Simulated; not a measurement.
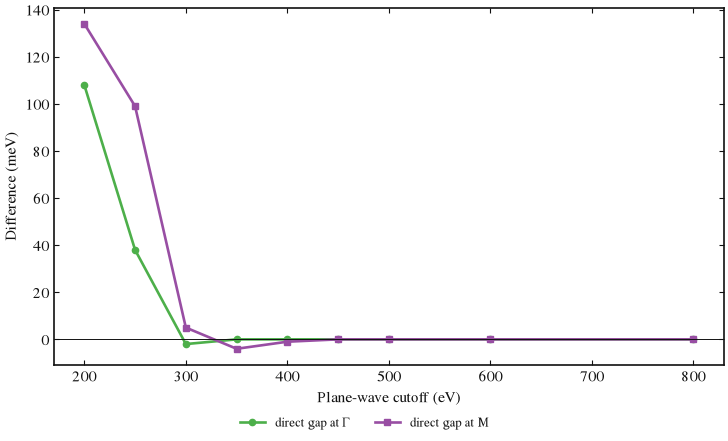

Gaps of Sr2SO, space group P4/mmm, 4 atoms in the cell (a = 4.043 Å, c = 5.718 Å (tetragonal axes)) as the plane-wave cutoff is raised, all else fixed but the density cutoff, which follows it. The plot shows differences from the last run. Method: r2SCAN, built-in PAW, spin-orbit coupling, no magnetisation, 6×6×4 k mesh, Gaussian smearing of 0.05 eV.

> Which plane-wave cutoff is enough for 10 meV?

The direct gap at Γ starts +108 meV from the last run and stays within 10 meV of it from 300 eV on. The direct gap at M starts +134 meV from the last run and stays within 10 meV of it from 300 eV on.

| plane-wave cutoff | direct gap at Γ (eV) | direct gap at M (eV) |
| --- | --- | --- |
| 200 eV | 2.718 | 3.086 |
| 250 eV | 2.648 | 3.051 |
| 300 eV | 2.608 | 2.957 |
| 350 eV | 2.610 | 2.948 |
| 400 eV | 2.610 | 2.951 |
| 450 eV | 2.610 | 2.952 |
| 500 eV | 2.610 | 2.952 |
| 600 eV | 2.610 | 2.952 |
| 800 eV | 2.610 | 2.952 |

The PAW data sets were made with another functional. LDA, GGA and most meta-GGA functionals understate gaps. The cell comes from a database of computed structures, and whether it is the stable form of this composition wasn't checked.

Run times: 9 timed runs behind this took 8.6 to 58 s of wall time each (median 25 s), on 2 threads of Arm Neoverse V1. Launch command: `dft run input.yaml --threads 2 --pin off --max-ram 5632MiB --backend cpu --events-out ev --progress --plain --runs-dir out`. The hosts were shared, and the program was a development build.
